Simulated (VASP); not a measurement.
# The band structure of LiNbO₃ by LDA and TB-mBJ

LiNbO₃ (space group R3c, No. 161); a = 5.064 Å and c = 13.675 Å. The same cell and path were run with LDA and TB-mBJ in VASP. Each set has its zero at its own valence-band top.

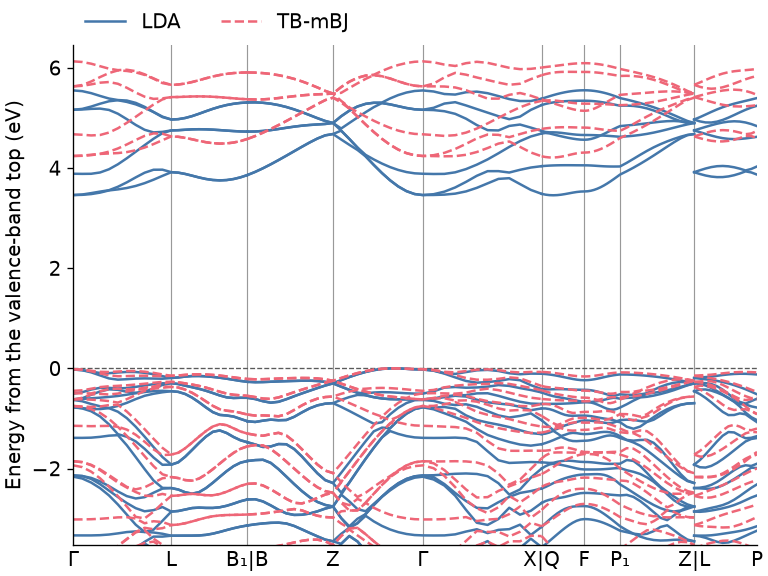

| functional | gap on the path (eV) | smallest vertical gap (eV) | valence top | conduction bottom |
| --- | --- | --- | --- | --- |
| LDA | 3.46 | 3.48 | between Γ and Z (about 36 % of the way from Γ) | between Q and F (about 27 % of the way from Q) |
| TB-mBJ | 4.21 | 4.26 | between Γ and Z (about 36 % of the way from Γ) | between Q and F (about 27 % of the way from Q) |

TB-mBJ gives the widest gap on this path, 4.21 eV, and LDA the narrowest, 3.46 eV: 0.75 eV apart. Both band edges stay at the same points.

Unless a measurement is named, the values are calculated.

Measured cost of the runs behind these results (VASP, SCF and bands, LiNbO3, 10 atoms, k-mesh 6×6×6, cutoff 650 eV), all on 8 MPI ranks of Intel Xeon Platinum 8259CL at 2.50GHz (Skylake/Cascade Lake), shared host:

| level | wall time |
| --- | --- |
| LDA | 2.8 min |
| TB-mBJ | 13 min |
